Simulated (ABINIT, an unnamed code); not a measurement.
# Ranks, solvers and switches in ABINIT: SrAlSiH (P3m1)

Wanted: parallel efficiency and the cost of each switch for one step on SrAlSiH (P3m1).

Main program and level: ABINIT 10.8.3; LDA and many-body steps on it, plane waves.

### Step 1. The starting structure

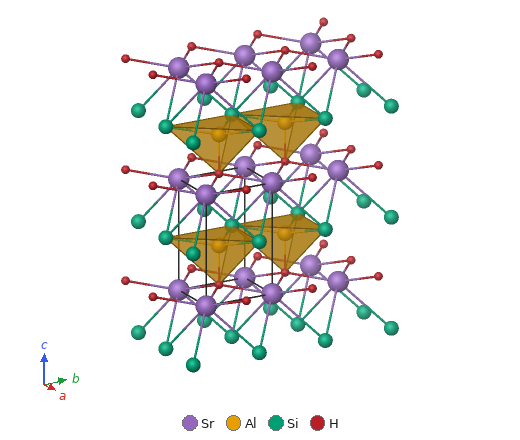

The starting structure, seen slightly off an axis (strontium purple, aluminium orange, silicon teal, hydrogen red). 1×2×2 cells are drawn. Some periodic images of atoms are drawn too.

The cell and positions are those that the Materials Project relaxed with its own functionals (PBE, PBE+U or r2SCAN), kept fixed.

### Step 2. Base

This step: ABINIT 10.8.3; DFT, LDA, plane waves, norm-conserving pseudopotentials.

The sums over transitions need many empty states on a uniform mesh; this step solves for them.

Input file run.abi:

```
acell 3*1.0 Angstrom
rprim 
  4.229390707967 0.000000000008 0.000000000000
  -2.114695353990 3.662759795625 0.000000000000
  0.000000000000 0.000000000000 4.964784000000
ntypat 4
znucl 38 13 14 1
natom 4
typat 1 2 3 4
xred 
  0.000000000000 0.000000000000 0.000185000000
  0.666666666667 0.333333333333 0.460426000000
  0.333333333333 0.666666666667 0.554735000000
  0.666666666667 0.333333333333 0.107654000000
pp_dirpath "pseudos"
pseudos "Sr.upf, Al.upf, Si.upf, H.upf"
ecut 31
ngkpt 3 3 2
nshiftk 1
shiftk 0 0 0
kptopt 1
chksymbreak 0
iscf -2
irdden 1
istwfk *1
nband 125
nbdbuf 10
tolwfr 1e-09
nstep 60
prtvol 0
indata_prefix "in"
outdata_prefix "out"
tmpdata_prefix "tmp"
```

The run is started by

```sh
OMP_NUM_THREADS=1 mpirun -n 56 abinit run.abi > log
```

Numbers of over 12 decimals in the logs are rounded to 6 here.

Output:

```text
.Version 10.8.3 of ABINIT. v10.8.2 released Aug 2026.

 Symmetries : space group P3 m 1 (#156); Bravais hP (primitive hexag.)
[... echo of the input left out ...]
== DATASET  1 ==================================================================
-   mpi_nproc: 56, omp_nthreads: 1 (-1 if OMP is not activated)
-    --> not optimal distribution: autoparal keyword recommended in input file <--

--- !DatasetInfo
iteration_state: {dtset: 1, }
dimensions: {natom: 4, nkpt: 6, mband: 125, nsppol: 1, nspinor: 1, nspden: 1, mpw: 4308, }
cutoff_energies: {ecut:  31.0, pawecutdg:  -1.0, }
electrons: {nelect:   1.80000000E+01, charge:   0.00000000E+00, occopt:   1.00000000E+00, tsmear:   1.00000000E-02, }

 Real(R)+Recip(G) space primitive vectors, cartesian coordinates (Bohr,Bohr^-1):
 R(1)=  7.9923901  0.0000000  0.0000000  G(1)=  0.1251190  0.0722375  0.0000000
 R(2)= -3.9961951  6.9216129  0.0000000  G(2)=  0.0000000  0.1444750  0.0000000
 R(3)=  0.0000000  0.0000000  9.3820820  G(3)=  0.0000000  0.0000000  0.1065861
 Unit cell volume ucvol=  5.1901894E+02 bohr^3
 Angles (23,13,12)=  9.00000000E+01  9.00000000E+01  1.20000000E+02 degrees

 getcut: wavevector=  0.0000  0.0000  0.0000  ngfft=  45  45  48
         ecut(hartree)=     31.000   => boxcut(ratio)=   2.04125

--- Pseudopotential description ------------------------------------------------
- Sr Generated using ONCVPSP code by D. R. Hamann
- 38.00000  10.00000  180309                  znucl, zion, pspdat
12 -1012 2 -1 1812                            pspcod,pspxc,lmax,lloc,mmax
     nproj     2     2     2
  pspatm : epsatm=   12.22067766
         --- l  ekb(1:nproj) -->
             0   10.067142    1.054393
             1    7.520551    1.675795
             2    4.085003    0.971115
 pspatm: atomic psp has been read  and splines computed

- Al Generated using ONCVPSP code by D. R. Hamann
- 13.00000   3.00000  180309                  znucl, zion, pspdat
12 -1012 2 -1 1854                            pspcod,pspxc,lmax,lloc,mmax
     nproj     2     2     2
  pspatm : epsatm=    0.57439143
         --- l  ekb(1:nproj) -->
[...]
pspatm: atomic psp has been read  and splines computed

- Si Generated using ONCVPSP code by D. R. Hamann
- 14.00000   4.00000  180309                  znucl, zion, pspdat
12 -1012 2 -1 1510                            pspcod,pspxc,lmax,lloc,mmax
     nproj     2     2     2
  pspatm : epsatm=    6.67003958
         --- l  ekb(1:nproj) -->
[...]
pspatm: atomic psp has been read  and splines computed

- H Generated using ONCVPSP code by D. R. Hamann
-  1.00000   1.00000  180309                  znucl, zion, pspdat
12 -1012 1 -1 1180                            pspcod,pspxc,lmax,lloc,mmax
     nproj     2     1     0
  pspatm : epsatm=    0.35439867
         --- l  ekb(1:nproj) -->
[...]
1   -0.275071
[...]
9.80E-10  8.36E-10  2.34E-10  2.89E-10  8.87E-10  9.18E-11  7.33E-10  2.24E-10
  7.68E-10  3.91E-10  9.66E-11  2.38E-10  2.33E-10  4.31E-10  2.82E-10  6.57E-10
  3.34E-10  9.28E-10  5.33E-10  2.47E-10  5.65E-10  6.46E-10  8.99E-11  1.34E-10
[...]
7.65E-06  3.72E-05  6.85E-05  3.13E-04  2.31E-05
 -1.0829E+00 -4.2642E-01 -4.2016E-01 -4.2016E-01 -1.3861E-01  4.4480E-02
  1.5218E-01  1.8095E-01  1.8095E-01  2.5842E-01  3.1265E-01  3.1265E-01
  3.6083E-01  3.6083E-01  3.7190E-01  3.7190E-01  3.7408E-01  3.9889E-01
[...]
2.3720E+00  2.3720E+00  2.3874E+00  2.3887E+00  2.4330E+00  2.4330E+00
  2.4556E+00  2.4556E+00  2.4882E+00  2.4884E+00  2.4884E+00  2.5651E+00
  2.6140E+00  2.6918E+00  2.6927E+00  2.6958E+00  2.6997E+00
 prteigrs : prtvol=0 or 1, do not print more k-points.

--- !ResultsGS
iteration_state: {dtset: 1, }
comment   : Summary of ground state results
lattice_vectors:
- [  7.9923901,   0.0000000,   0.0000000, ]
- [ -3.9961951,   6.9216129,   0.0000000, ]
- [  0.0000000,   0.0000000,   9.3820820, ]
lattice_lengths: [   7.99239,    7.99239,    9.38208, ]
lattice_angles: [ 90.000,  90.000, 120.000, ] # degrees, (23, 13, 12)
lattice_volume:   5.1901894E+02
convergence: {deltae:  0.000E+00, res2:  0.000E+00, residm:  9.947E-10, diffor:  0.000E+00, }
etotal    :  -4.15405859E+01
entropy   :   0.00000000E+00
fermie    :   2.05492941E-01
cartesian_stress_tensor: null
pressure_GPa: null
xred      :
- [  0.0000E+00,   0.0000E+00,   1.8500E-04, Sr]
- [  6.6667E-01,   3.3333E-01,   4.6043E-01, Al]
- [  3.3333E-01,   6.6667E-01,   5.5473E-01, Si]
- [  6.6667E-01,   3.3333E-01,   1.0765E-01,  H]
cartesian_forces: null
force_length_stats: {min: null, max: null, mean: null, }

 Integrated electronic density in atomic spheres:
 ------------------------------------------------
 Atom  Sphere_radius  Integrated_density
[...]
================================================================================

 ----iterations are completed or convergence reached----

 Mean square residual over all n,k,spin=   44.668E-11; max=  99.469E-11
 reduced coordinates (array xred) for    4 atoms
[...]
0.333333333333      0.666666666667      0.554735000000
       0.666666666667      0.333333333333      0.107654000000

 cartesian coordinates (angstrom) at end:
    1      0.000000     0.000000     0.000918485
    2      2.114695     1.220920     2.285916
    3     -4.33e-12     2.441840     2.754139
    4      2.114695     1.220920     0.534479
 length scales=  1.889726125908  1.889726125908  1.889726125908 bohr
              =  1.000000000000  1.000000000000  1.000000000000 angstroms
 prteigrs : about to open file out_EIG
 Eigenvalues (hartree) for nkpt=   6  k points:
 kpt#   1, nband=125, wtk=  0.05556, kpt=  0.0000  0.0000  0.0000 (reduced coord)
[...]
2.30505    2.33532    2.34209    2.34209    2.37198    2.37198    2.38737    2.38872
   2.43303    2.43303    2.45565    2.45565    2.48816    2.48838    2.48838    2.56514
   2.61400    2.69176    2.69267    2.69584    2.69974
 prteigrs : prtvol=0 or 1, do not print more k-points.

== END DATASET(S) ==============================================================
================================================================================

 -outvars: echo values of variables after computation  --------
            nband         125
             nkpt           6
          spgroup         156
 [... the other variables as echoed above ...]

 Calculation completed.
```

Run time: 32 s. Hardware: 56 MPI ranks of Arm Neoverse N1, host not shared; peak memory 3.3 GiB; 29 min of CPU time.

Numbers from this step:

```yaml
gap: 0.8991 eV
k_of_the_valence_top: 0, 0, 0.5
k_of_the_conduction_bottom: 0.3333, 0, 0
least_direct_gap: 1.724 eV
k_points_computed: 6
lowest_point_of_the_top_converged_band_above_the_valence_top: 60.7783 eV
```

On this mesh the gap is 0.899 eV.

The density comes from a self-consistent run that is not shown.

### Step 3. Ranks (8 × 1)

run.abi is that of step 2.

The run is started by

```sh
OMP_NUM_THREADS=1 mpirun -n 8 abinit run.abi > log
```

Output:

```text
.Version 10.8.3 of ABINIT. v10.8.2 released Aug 2026.

 Symmetries : space group P3 m 1 (#156); Bravais hP (primitive hexag.)
[... echo of the input left out ...]
== DATASET  1 ==================================================================
-   mpi_nproc: 8, omp_nthreads: 1 (-1 if OMP is not activated)
-    --> not optimal distribution: autoparal keyword recommended in input file <--

--- !DatasetInfo
iteration_state: {dtset: 1, }
dimensions: {natom: 4, nkpt: 6, mband: 125, nsppol: 1, nspinor: 1, nspden: 1, mpw: 4308, }
cutoff_energies: {ecut:  31.0, pawecutdg:  -1.0, }
[...]
2.30505    2.33532    2.34209    2.34209    2.37198    2.37198    2.38737    2.38872
   2.43303    2.43303    2.45565    2.45565    2.48816    2.48838    2.48838    2.56514
   2.61400    2.69176    2.69267    2.69584    2.69974
 prteigrs : prtvol=0 or 1, do not print more k-points.

== END DATASET(S) ==============================================================
================================================================================

 -outvars: echo values of variables after computation  --------
            nband         125
             nkpt           6
          spgroup         156
 [... the other variables as echoed above ...]

 Calculation completed.
```

Elapsed: 31 s, on 8 MPI ranks; peak memory 0.59 GiB.

This step gave:

| Item | Value |
| --- | --- |
| gap | 0.8991 eV |
| k of the valence top | 0, 0, 0.5 |
| k of the conduction bottom | 0.3333, 0, 0 |
| least direct gap | 1.724 eV |
| k points computed | 6 |
| lowest point of the top converged band, above the valence top | 60.7783 eV |

On this mesh the gap is 0.899 eV.

### Step 4. Ranks (16 × 1)

run.abi is that of step 3.

The run is started by

```sh
OMP_NUM_THREADS=1 mpirun -n 16 abinit run.abi > log
```

Output:

```text
.Version 10.8.3 of ABINIT. v10.8.2 released Aug 2026.

 Symmetries : space group P3 m 1 (#156); Bravais hP (primitive hexag.)
[... echo of the input left out ...]
== DATASET  1 ==================================================================
-   mpi_nproc: 16, omp_nthreads: 1 (-1 if OMP is not activated)
-    --> not optimal distribution: autoparal keyword recommended in input file <--

--- !DatasetInfo
iteration_state: {dtset: 1, }
dimensions: {natom: 4, nkpt: 6, mband: 125, nsppol: 1, nspinor: 1, nspden: 1, mpw: 4308, }
cutoff_energies: {ecut:  31.0, pawecutdg:  -1.0, }
[...]
2.30505    2.33532    2.34209    2.34209    2.37198    2.37198    2.38737    2.38872
   2.43303    2.43303    2.45565    2.45565    2.48816    2.48838    2.48838    2.56514
   2.61400    2.69176    2.69267    2.69584    2.69974
 prteigrs : prtvol=0 or 1, do not print more k-points.

== END DATASET(S) ==============================================================
================================================================================

 -outvars: echo values of variables after computation  --------
            nband         125
             nkpt           6
          spgroup         156
 [... the other variables as echoed above ...]

 Calculation completed.
```

Run time: 31 s. Hardware: 16 MPI ranks; peak memory 1 GiB; 8.4 min of CPU time.

Numbers from this step:

* gap: 0.8991 eV
* k of the valence top: 0, 0, 0.5
* k of the conduction bottom: 0.3333, 0, 0
* least direct gap: 1.724 eV
* k points computed: 6
* lowest point of the top converged band, above the valence top: 60.7783 eV

On this mesh the gap is 0.899 eV.

### Step 5. LOBPCG

run.abi, as its differences from that of step 4:

```diff
@@ -30,2 +30,7 @@
 prtvol 0
+wfoptalg 114
+paral_kgb 1
+np_spkpt 2
+npband 1
+npfft 1
 indata_prefix "in"
```

The run is started by

```sh
OMP_NUM_THREADS=1 mpirun -n 2 abinit run.abi > log
```

Output:

```text
.Version 10.8.3 of ABINIT. v10.8.2 released Aug 2026.

 Symmetries : space group P3 m 1 (#156); Bravais hP (primitive hexag.)
[... echo of the input left out ...]
== DATASET  1 ==================================================================
-   mpi_nproc: 2, omp_nthreads: 1 (-1 if OMP is not activated)

--- !DatasetInfo
iteration_state: {dtset: 1, }
dimensions: {natom: 4, nkpt: 6, mband: 125, nsppol: 1, nspinor: 1, nspden: 1, mpw: 4308, }
cutoff_energies: {ecut:  31.0, pawecutdg:  -1.0, }
[...]
2.30505    2.33532    2.34209    2.34209    2.37198    2.37198    2.38737    2.38872
   2.43303    2.43303    2.45565    2.45565    2.48816    2.48838    2.48838    2.56514
   2.61399    2.69161    2.69259    2.69291    2.69969
 prteigrs : prtvol=0 or 1, do not print more k-points.

== END DATASET(S) ==============================================================
================================================================================

 -outvars: echo values of variables after computation  --------
            nband         125
             nkpt           6
          spgroup         156
 [... the other variables as echoed above ...]

 Calculation completed.
```

It took 98 s on 2 MPI ranks; peak memory 0.38 GiB; 3.3 min of CPU time.

Numbers from this step:

| Quantity | Value |
| --- | --- |
| gap | 0.8991 eV |
| k of the valence top | 0, 0, 0.5 |
| k of the conduction bottom | 0.3333, 0, 0 |
| least direct gap | 1.724 eV |
| k points computed | 6 |
| lowest point of the top converged band, above the valence top | 60.7783 eV |

On this mesh the gap is 0.899 eV.

### Step 6. Chebyshev filtering

run.abi, as its differences from that of step 5:

```diff
@@ -30,3 +30,3 @@
 prtvol 0
-wfoptalg 114
+wfoptalg 111
 paral_kgb 1
```

Output:

```text
.Version 10.8.3 of ABINIT. v10.8.2 released Aug 2026.

 Symmetries : space group P3 m 1 (#156); Bravais hP (primitive hexag.)
[... echo of the input left out ...]
== DATASET  1 ==================================================================
-   mpi_nproc: 2, omp_nthreads: 1 (-1 if OMP is not activated)

--- !DatasetInfo
iteration_state: {dtset: 1, }
dimensions: {natom: 4, nkpt: 6, mband: 125, nsppol: 1, nspinor: 1, nspden: 1, mpw: 4308, }
cutoff_energies: {ecut:  31.0, pawecutdg:  -1.0, }
[...]
2.30505    2.33532    2.34209    2.34209    2.37198    2.37198    2.38737    2.38872
   2.43303    2.43303    2.45565    2.45565    2.48816    2.48838    2.48838    2.56514
   2.61406    2.69228    2.69308    2.69748    2.70073
 prteigrs : prtvol=0 or 1, do not print more k-points.

== END DATASET(S) ==============================================================
================================================================================

 -outvars: echo values of variables after computation  --------
            nband         125
             nkpt           6
          spgroup         156
 [... the other variables as echoed above ...]

 Calculation completed.
```

It took 4 min on 2 MPI ranks; peak memory 0.32 GiB.

This step gave:

* gap: 0.8991 eV
* k of the valence top: 0, 0, 0.5
* k of the conduction bottom: 0.3333, 0, 0
* least direct gap: 1.724 eV
* k points computed: 6
* lowest point of the top converged band, above the valence top: 60.7783 eV

On this mesh the gap is 0.899 eV.

### Step 7. Line minimisations

run.abi, as its differences from that of step 6:

```diff
@@ -30,7 +30,3 @@
 prtvol 0
-wfoptalg 111
-paral_kgb 1
-np_spkpt 2
-npband 1
-npfft 1
+nline 2
 indata_prefix "in"
```

The run is started by

```sh
OMP_NUM_THREADS=1 mpirun -n 56 abinit run.abi > log
```

Output:

```text
.Version 10.8.3 of ABINIT. v10.8.2 released Aug 2026.

 Symmetries : space group P3 m 1 (#156); Bravais hP (primitive hexag.)
[... echo of the input left out ...]
== DATASET  1 ==================================================================
-   mpi_nproc: 56, omp_nthreads: 1 (-1 if OMP is not activated)
-    --> not optimal distribution: autoparal keyword recommended in input file <--

--- !DatasetInfo
iteration_state: {dtset: 1, }
dimensions: {natom: 4, nkpt: 6, mband: 125, nsppol: 1, nspinor: 1, nspden: 1, mpw: 4308, }
cutoff_energies: {ecut:  31.0, pawecutdg:  -1.0, }
[...]
2.30505    2.33532    2.34209    2.34209    2.37198    2.37198    2.38737    2.38872
   2.43303    2.43303    2.45565    2.45565    2.48816    2.48838    2.48838    2.56514
   2.61401    2.69209    2.69288    2.69568    2.70043
 prteigrs : prtvol=0 or 1, do not print more k-points.

== END DATASET(S) ==============================================================
================================================================================

 -outvars: echo values of variables after computation  --------
            nband         125
             nkpt           6
          spgroup         156
 [... the other variables as echoed above ...]

 Calculation completed.
```

Wall time 45 s (56 MPI ranks); peak memory 3.3 GiB; 42 min of CPU time.

Numbers from this step:

```yaml
gap: 0.8991 eV
k_of_the_valence_top: 0, 0, 0.5
k_of_the_conduction_bottom: 0.3333, 0, 0
least_direct_gap: 1.724 eV
k_points_computed: 6
lowest_point_of_the_top_converged_band_above_the_valence_top: 60.7783 eV
```

On this mesh the gap is 0.899 eV.

(Part 1 of 2 ends here.)

[Paths, hosts, dates, memory and timing lines, banners, echoed tables and standing remarks are left out of the program output.]

[Logs are printed without paths, hosts, clocks, repeated set-up lines and the standing remarks that a program may print on its own settings, such as how far it seeks lower states.]

[Runs of the session that timed out or met a known fault of the program may be left out.]

[Hosts, paths, dates, database ids (printed as entryN), source tags and the programs' standing remarks are cut or masked in the printed files.]

[G0W0 gaps are taken among the corrected bands and points alone; a level outside them can change the order at an edge.]

[Where the unnamed code stands beside ABINIT at settings called matched, ABINIT's density can come from a denser mesh and the files from another edition; pairs whose starting gaps differed by over 0.03 eV were left out, so agreement reads better than it is.]
